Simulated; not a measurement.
# Bands by layer and vacuum level of bilayer GeS2, part 3 of 3

Wanted: the bands by layer, the work function or ionisation potential, and valence spectra of bilayer GeS2.

DFT, PBEsol, plane-wave PAW, default files, scalar-relativistic.

So far, gap on the k-mesh (eV): step 3 (relaxation) 1.20.

## (4) Layer-resolved bands, DOS and potential (continued)

Regions along c: top from 13.9 to 20.0 Å, middle from 10.7 to 12.8 Å. The middle region lies between layers and holds no atom.

States with weight above 0.08 nearest the zero at M of the zone, within the window kept, -7.2 to 4.7 eV (levels that the program groups as degenerate share a row):

| E (eV) | weight, total | weight, top | weight, middle |
| --- | --- | --- | --- |
| -5.36 | 2.00 | 0.52 | 0.29 |
| -3.52 | 2.00 | 0.46 | 0.73 |
| -3.21 | 2.00 | 0.79 | 0.23 |
| -3.03 | 2.00 | 0.51 | 0.32 |
| -1.88 | 2.00 | 0.57 | 0.36 |
| 1.94 | 2.00 | 0.59 | 0.50 |
| 2.64 | 2.00 | 0.57 | 0.33 |
| 3.65 | 2.00 | 0.60 | 0.19 |

States with weight above 0.08 nearest the zero at Γ of the zone, within the window kept, -7.2 to 4.7 eV (levels that the program groups as degenerate share a row):

| E (eV) | weight, total | weight, top | weight, middle |
| --- | --- | --- | --- |
| -2.65 | 1.00 | 0.29 | 0.22 |
| -1.54 | 1.00 | 0.29 | 0.29 |
| -0.83 | 1.00 | 0.11 | 0.32 |
| -0.50 | 1.00 | 0.42 | 0.07 |
| -0.35 | 1.00 | 0.41 | 0.06 |
| -0.17 | 1.00 | 0.11 | 0.24 |
| 1.20 | 1.00 | 0.30 | 0.08 |
| 1.64 | 1.00 | 0.38 | 0.10 |
| 1.91 | 1.00 | 0.17 | 0.13 |
| 2.00 | 1.00 | 0.31 | 0.06 |

States with weight above 0.08 nearest the zero at X of the zone, within the window kept, -7.2 to 4.7 eV (levels that the program groups as degenerate share a row):

| E (eV) | weight, total | weight, top | weight, middle |
| --- | --- | --- | --- |
| -4.72 | 2.00 | 0.63 | 0.56 |
| -3.14 | 2.00 | 0.74 | 0.23 |
| -2.64 | 2.00 | 0.97 | 0.00 |
| -1.95 | 2.00 | 0.60 | 0.46 |
| -0.11 | 2.00 | 0.05 | 0.68 |
| 1.69 | 2.00 | 0.84 | 0.21 |
| 4.36 | 2.00 | 0.62 | 0.43 |

The largest force component on a free atom is 0.053 eV/Å, a little over the usual target of 0.03 eV/Å.

## (5) A slab without images along the normal

Cutting the Coulomb interaction along the normal removes the images by another route.

The input, input.yaml:

```yaml
crystal:
  lattice:
    - [3.48734955, 0.0, 0.0]
    - [0.0, 3.48734955, 0.0]
    - [0.0, 0.0, 23.5001846401]
  atoms:
    - { symbol: S, position: [0.5, 0.0, 0.6699796328] }
    - { symbol: Ge, position: [0.5, 0.5, 0.6099878731] }
    - { symbol: S, position: [0.0, 0.5, 0.5499375558] }
    - { symbol: S, position: [0.5, 0.0, 0.4500624442] }
    - { symbol: Ge, position: [0.0, 0.0, 0.3900121269] }
    - { symbol: S, position: [0.0, 0.5, 0.3300203672] }
  periodic: [true, true, false]
kpoints:
  mp_grid: { grid: [8, 8, 1] }
scf:
  occupations: { method: fermi_dirac, width: 0.02 }
  n_extra_bands: 8
hamiltonian:
  xc: pbesol
  pseudopotentials: { kind: paw }
output:
  forces: true
  write_potential: true
  volumetric_format: []
  dos:
    projected: true
    de: 0.05
    e_range: [-30, 12]
    method: { smearing: { sigma: 0.12, scheme: gaussian } }
```

Launch:

```bash
$ dft run input.yaml --threads 2 --pin off --max-ram 4096MiB --backend cpu --events-out ev --progress --plain --runs-dir out
```

Numbers of over 12 decimals in the logs are rounded to 6 here.

Output:

```text
Warning: crystal.periodic: the lattice vector that does not repeat stood 0.000° off the slab's normal, 23.500 Å along it as the deck builds it. The run solves the slab on a vector along the normal, 39.778 Å long, with every atom where it was (on the deck's vector they left 15.51 Å outside them, and the widest stretch free of ions among them is 2.35 Å). A fractional position that the run reports is one of the run's ce [...]
crystal.periodic: the lattice vector that does not repeat stood 0.000° off the slab's normal, 23.500 Å along it as the deck builds it. The run solves the slab on a vector along the normal, 39.778 Å long, with every atom where it was (on the deck's vector they left 15.51 Å outside them, and the widest stretch free of ions among them is 2.35 Å). A fractional position that the run reports is one of the run's cell, which [...]
[...]
Crystal: 6 atoms, lattice volume = 483.767 Å³
Basis set: ecut = 420 eV, 9361 PW (Γ), exchange–correlation on 48×48×540 points (8 copies of the dense FFT grid, shifted against one another)
Bands: 34, of which v1, the nominal top of the filled ones, is band 26 counted from 1 (25 counted from 0)
Symmetry: 8 space group operations
[...]
k-points: 25 of 64
[...]
SCF iter   1: F=—  HF=-12048.297542 eV  |F-HF|=—  |Δ(HF+E_count)|=         —  Δρ=2.12e-3  dr2=3.56e-2  ethr=1.77e-3  ⟨swp⟩=12.6  Hψ=5742  notcnv=0
[...]
SCF iter   9: F=-12048.287282 eV  HF=-12048.287282 eV  |F-HF|=2.63e-9  |Δ(HF+E_count)|=   6.05e-8  Δρ=2.70e-7  dr2=3.01e-10  ethr=9.66e-11  ⟨swp⟩=10.6  Hψ=6101  notcnv=0
SCF 1 converged in 9 iterations: F = -12048.287282 eV  dr2 = 3.01e-10
[...]
SCF converged after 9 iterations
Free energy (F): -12048.287282 eV
[...]
Internal energy: -12048.287282 eV  (E = F + TS)
E sigma→0 (E₀):  -12048.287282 eV
Fermi energy:    -5.054288 eV
[...]
--- Forces (eV/Å), atoms counted from 1 ---
  atom   1  S      0.00000000     0.00000000     0.05309128
  atom   2  Ge    -0.00000000     0.00000000     0.04784224
  atom   3  S      0.00000000     0.00000000     0.01611094
  atom   4  S      0.00000000     0.00000000    -0.01611094
  atom   5  Ge    -0.00000000     0.00000000    -0.04784224
  atom   6  S      0.00000000     0.00000000    -0.05309128
  max |Σ_I F_I| component: 6.94e-18 eV/Å
--- Band table (eV; the first three rows and the last of 25) ---
  k-point 0: bands = [... 22 lower, -6.4976, -6.1629, -6.0174, -5.8368, -4.4693, -4.0286, -3.7566, -3.6613, ... 4 higher]
  k-point 1: bands = [... 22 lower, -6.9064, -6.2493, -6.0956, -5.9747, -4.1949, -3.7131, -2.9605, -2.7685, ... 4 higher]
  k-point 2: bands = [... 22 lower, -7.4969, -6.7098, -5.9240, -5.8636, -4.1459, -3.5996, -1.7029, -1.5221, ... 4 higher]
  k-point 24: bands = [... 22 lower, -8.6974, -8.6974, -7.5499, -7.5499, -3.7230, -3.7230, -3.0271, -3.0271, ... 4 higher]
  ° read free of the cell's end (the report's vacuum.weakly_bound_levels)
```

It took 18 s on 2 threads of Arm Neoverse V2, shared host; peak memory 0.79 GiB.

Numbers from this step:

| Property | Result |
| --- | --- |
| Fermi energy | -5.054 eV |
| ionisation potential, upper face | 5.665 eV |
| ionisation potential, lower face | 5.665 eV |

The DOS has structure finer than the step of the table below, so its rows give means over 2 eV, whole bins alone (the curve runs from -27.0 to 4.79 eV). Peaks (eV: height): total -25.1: 83.3; S 3p -3.7: 5.11, -3.1: 4.70, -1.9: 5.58, -0.5: 4.55; S 3s -13.8: 1.69, -12.4: 7.22; Ge 4p -12.4: 1.93, -3.7: 1.68, 3.7: 1.68, 4.2: 3.06; Ge 4s -14.3: 0.589, -13.8: 0.757, -8.1: 1.09, 2.3: 1.52.

Table of DOS by E, zero at the valence-band maximum; means over each step; values in states/eV/cell:

| E (eV) | total | S 3p | S 3s | Ge 4p | Ge 4s | Ge 3d |
| --- | --- | --- | --- | --- | --- | --- |
| -26 | 8.10 | 0.00792 | 0.00622 | 7.2e-4 | 7.0e-5 | 8.08 |
| -24 | 1.90 | 0.00147 | 8.6e-4 | 1.2e-4 | 1.6e-5 | 1.90 |
| -22 | 0 | 0 | 0 | 0 | 0 | 0 |
| -20 | 0 | 0 | 0 | 0 | 0 | 0 |
| -18 | 0 | 0 | 0 | 0 | 0 | 0 |
| -16 | 0.00623 | 2.4e-4 | 0.00363 | 9.4e-5 | 0.00224 | 0 |
| -14 | 1.68 | 0.104 | 0.974 | 0.154 | 0.445 | 0.00158 |
| -12 | 2.31 | 0.0335 | 1.75 | 0.470 | 0.0391 | 0.00602 |
| -10 | 0.142 | 0.0507 | 0.0106 | 0.00223 | 0.0771 | 9.0e-5 |
| -8 | 1.42 | 0.501 | 0.272 | 0.124 | 0.504 | 7.6e-4 |
| -6 | 1.02 | 0.530 | 0.145 | 0.212 | 0.127 | 4.7e-4 |
| -4 | 4.01 | 2.71 | 0.234 | 0.972 | 0.0366 | 0.00278 |
| -2 | 3.89 | 3.48 | 0.0886 | 0.246 | 0.0134 | 0.00317 |
| 0 | 1.52 | 1.48 | 0.00636 | 0.0200 | 0.00109 | 9.0e-4 |
| 2 | 2.20 | 1.01 | 0.129 | 0.301 | 0.587 | 5.4e-4 |

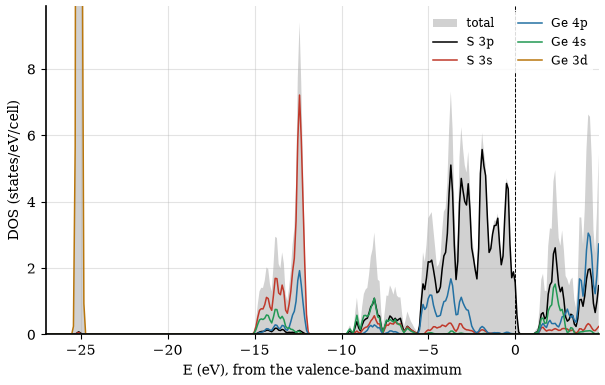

DOS against E. The peaks of deep states run off the scale.

Simulated valence spectra by photon energy, shown to 13 eV, since a deeper line would dwarf them at some energies; the 100 % can be that line's tail at the edge; this run's widths, added to any smearing of the DOS itself: Gaussian 0.2 eV, Lorentzian 0.05 eV plus 0.08 an eV of depth. Intensity against binding energy, zero at the valence-band maximum; values in % of the maximum within 13 eV:

| binding energy (eV) | 100 eV | 1486.7 eV | 9251.7 eV |
| --- | --- | --- | --- |
| -1 | 2.82 | 1.98 | 0.810 |
| 0 | 32.7 | 16.7 | 3.98 |
| 1 | 70.1 | 36.8 | 9.74 |
| 2 | 90.2 | 50.5 | 16.3 |
| 3 | 91.5 | 62.3 | 26.6 |
| 4 | 66.8 | 54.9 | 28.0 |
| 5 | 41.6 | 37.0 | 20.0 |
| 6 | 14.7 | 17.3 | 16.8 |
| 7 | 20.8 | 29.5 | 35.3 |
| 8 | 25.1 | 37.6 | 47.7 |
| 9 | 15.2 | 22.3 | 28.4 |
| 10 | 8.95 | 12.0 | 12.0 |
| 11 | 12.1 | 18.6 | 17.3 |
| 12 | 36.5 | 69.2 | 68.1 |

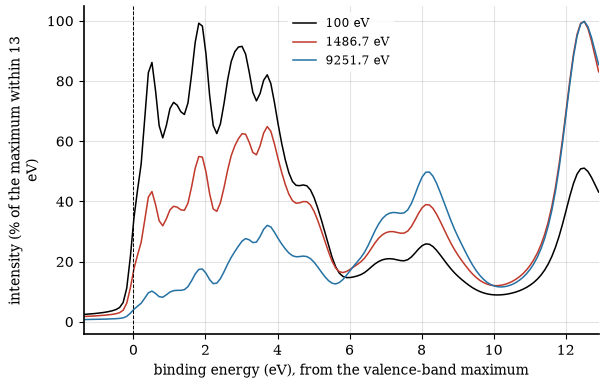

Intensity against binding energy.

From the valence-band maximum. The planar mean, electrostatic potential by z:

| z (Å) | planar mean, electrostatic potential (eV) |
| --- | --- |
| 0 | 5.67 |
| 2 | 5.67 |
| 4 | 5.67 |
| 6 | 5.53 |
| 8 | -4.48 |
| 10 | -4.00 |
| 12 | 3.29 |
| 14 | -5.33 |
| 16 | -3.19 |
| 18 | 5.64 |
| 20 | 5.67 |
| 22 | 5.67 |
| 24 | 5.67 |
| 26 | 5.67 |
| 28 | 5.67 |
| 30 | 5.67 |
| 32 | 5.67 |
| 34 | 5.67 |
| 36 | 5.67 |
| 38 | 5.67 |

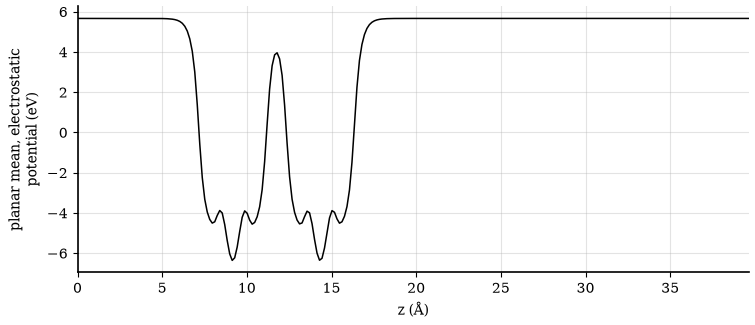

Planar mean, electrostatic potential against z.

Spectra as before, but with a recipe of its own (widths, and in some runs the light), which changes peak heights and what is resolved: Gaussian 0.2 eV, Lorentzian 0.05 eV plus 0.08 times the binding energy, linear light, analyser at 54.7°, emission 0° from the normal, Fermi edge at 300 K; some photon energies differ too.

Side by side:

| quantity | this run | base run | difference |
| --- | --- | --- | --- |
| ionisation potential, upper face (eV) | 5.6655 | 5.6656 | -1.0e-4 |
| gap on the k-mesh (eV) | 1.1962 | 1.1963 | -6.5e-5 |

The ionisation potential, upper vacuum level less the lowest empty level (Kohn–Sham affinity) and gap on the k-mesh move by 0.00 eV at most against the base run, and the converged energy is the same to the last digits.

## (6) Maps in the surface zone

Analysers record intensity over the zone at fixed energy, so the same weights are taken on a square grid of wave vectors.

Changes to input.yaml since step 5:

```diff
@@ -12,3 +12,2 @@
     - { symbol: S, position: [0.0, 0.5, 0.3300203672] }
-  periodic: [true, true, false]
 kpoints:
@@ -25,6 +24,18 @@
   volumetric_format: []
-  dos:
-    projected: true
-    de: 0.05
-    e_range: [-30, 12]
-    method: { smearing: { sigma: 0.12, scheme: gaussian } }
+  eigenstates:
+    kpoints:
+      - [0.3800327, 0.3800327, 0.0]
+      - [0.4420294, 0.3800327, 0.0]
+      - [-0.4959738, 0.3800327, 0.0]
+      - [-0.4339771, 0.3800327, 0.0]
+      - [-0.3719804, 0.3800327, 0.0]
+      - [-0.3099837, 0.3800327, 0.0]
+      # [... 113 more points ...]
+      - [-0.0619967, 0.0, 0.0]
+      - [0.0, 0.0, 0.0]
+    e_range: [-3.0, 1.5]
+    unfold:
+      supercell_matrix: [[1, 0, 0], [0, 1, 0], [0, 0, 1]]
+      layers:
+        axis: 3
+        edges: [0.148935, 0.408826, 0.45516, 0.54484, 0.591174, 0.851065]
```

Output:

```text
[...]
Crystal: 6 atoms, lattice volume = 285.800 Å³
Basis set: ecut = 420 eV, 5539 PW (Γ), exchange–correlation on 48×48×320 points (8 copies of the dense FFT grid, shifted against one another)
Bands: 34, of which v1, the nominal top of the filled ones, is band 26 counted from 1 (25 counted from 0)
Symmetry: 8 space group operations
[...]
k-points: 25 of 64
[...]
SCF iter   1: F=—  HF=-12048.295625 eV  |F-HF|=—  |Δ(HF+E_count)|=         —  Δρ=2.70e-3  dr2=3.36e-2  ethr=1.77e-3  ⟨swp⟩=7.9  Hψ=4233  notcnv=0  defer=2
[...]
SCF iter   7: F=-12048.287282 eV  HF=-12048.287282 eV  |F-HF|=1.08e-7  |Δ(HF+E_count)|=   3.79e-7  Δρ=3.84e-6  dr2=3.53e-8  ethr=1.92e-10  ⟨swp⟩=15.2  Hψ=6865  notcnv=0
SCF 1 converged in 7 iterations: F = -12048.287282 eV  dr2 = 3.53e-8
[...]
SCF converged after 7 iterations
Free energy (F): -12048.287282 eV
[...]
Internal energy: -12048.287282 eV  (E = F + TS)
E sigma→0 (E₀):  -12048.287282 eV
Fermi energy:    0.192432 eV
[...]
--- Forces (eV/Å), atoms counted from 1 ---
  atom   1  S      0.00000000     0.00000000     0.05311458
  atom   2  Ge     0.00000000     0.00000000     0.04779414
  atom   3  S      0.00000000     0.00000000     0.01615281
  atom   4  S      0.00000000     0.00000000    -0.01615281
  atom   5  Ge     0.00000000     0.00000000    -0.04779414
  atom   6  S      0.00000000     0.00000000    -0.05311458
  max |Σ_I F_I| component: 0.00e0 eV/Å
--- Band table (eV; the first three rows and the last of 25) ---
  k-point 0: bands = [... 22 lower, -1.2508, -0.9162, -0.7707, -0.5901, 0.7775, 1.2182, 1.4901, 1.5855, ... 4 higher]
  k-point 1: bands = [... 22 lower, -1.6597, -1.0026, -0.8489, -0.7280, 1.0519, 1.5336, 2.2862, 2.4783, ... 4 higher]
  k-point 2: bands = [... 22 lower, -2.2502, -1.4631, -0.6773, -0.6170, 1.1008, 1.6472, 3.5439, 3.7246, ... 4 higher]
  k-point 24: bands = [... 22 lower, -3.4507, -3.4507, -2.3032, -2.3032, 1.5237, 1.5237, 2.2197, 2.2197, ... 4 higher]
```

It took 26 s on 2 threads; peak memory 0.83 GiB; 51 s of CPU time.

Numbers from this step:

- Fermi energy: 0.1924 eV
- ionisation potential, upper face: 5.666 eV
- ionisation potential, lower face: 5.666 eV

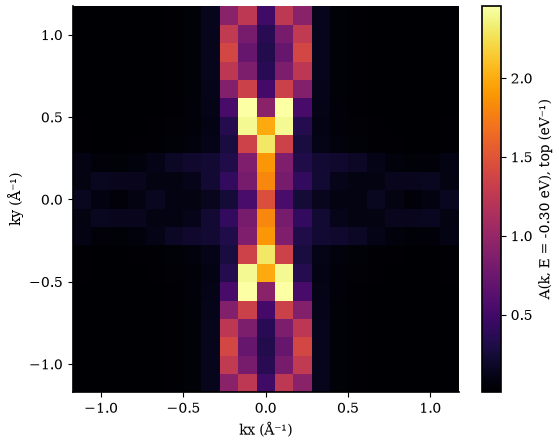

A(k, E = -0.30 eV), top over kx and ky. Zero: valence-band maximum; centre [0, 0, 0]; axes [1, 0, 0], [0, 1, 0].

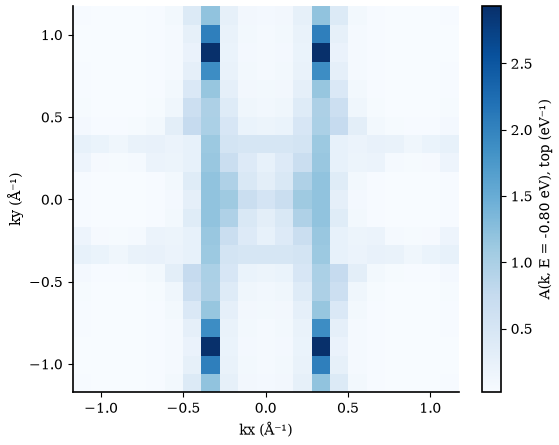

A(k, E = -0.80 eV), top over kx and ky. Zero: valence-band maximum; centre [0, 0, 0]; axes [1, 0, 0], [0, 1, 0].

Levels are drawn here with a half width of 0.1 eV, so heights of A(k,E) don't compare between steps with other widths.

In the map at -0.30 eV the intensity peaks 0.57 Å⁻¹ from the map's centre (the map runs past the first zone), and 15 % of the points pass 30 % of that peak; the grid step of 0.11 Å⁻¹ is coarse against sharp contours.

## (7) Summary of results

```json
{
 "ionisation potential": "5.67 eV",
 "electron affinity (Kohn–Sham)": "4.47 eV"
}
```

What this shows: The valence top of bilayer GeS2 lies 5.67 eV below the vacuum and the lowest empty level 4.47 eV. The gap on the path is indirect, from a point between Γ and X to Γ. The scalar-relativistic gap is 0.17 eV wider than in the crystal as given, the usual direction, since the bands that disperse along the stacking narrow in few sheets; relaxation of the sheet may add to it. At 1486.7 eV the valence spectrum has its highest listed peaks within 13 eV at 1.9 eV (S 3p), 3.1 eV (S 3p), 3.7 eV (S 3p), 8.1 eV (mixed, Ge 4s leading) and 12.4 eV (S 3s), and the deeper Ge 3d line at 25.1 eV is higher still (without the spin–orbit splitting that a measurement shows). The shell named is the one with most of the intensity, cross sections included, not always the one with most states there. In the main run, from 1486.7 eV towards hard X-rays the S 3s share grows by 29 points, as its cross section falls more slowly with photon energy than those of the shells it gains on. With Coulomb interaction cut along the normal, the ionisation potential stays within 0.02 eV. The structure comes from a computed Materials Project entry, not from a measurement. Semilocal functionals put filled localised shells such as Ge 3d too near the top of the filled states. The affinity uses the Kohn–Sham gap, which is too small, so the true affinity is lower and the true ionisation potential usually higher.

[Logs are printed without paths, hosts, clocks, repeated set-up lines and the standing remarks that a program may print on its own settings, such as how far it seeks lower states.]

[Hosts, paths, dates, database ids (printed as entryN), source tags and the programs' standing remarks are cut or masked in the printed files.]

[Maps of the electrostatic potential energy from the program leave out the sawtooth potential of an applied field or a dipole correction, so their vacuum need not be flat; work functions include it.]
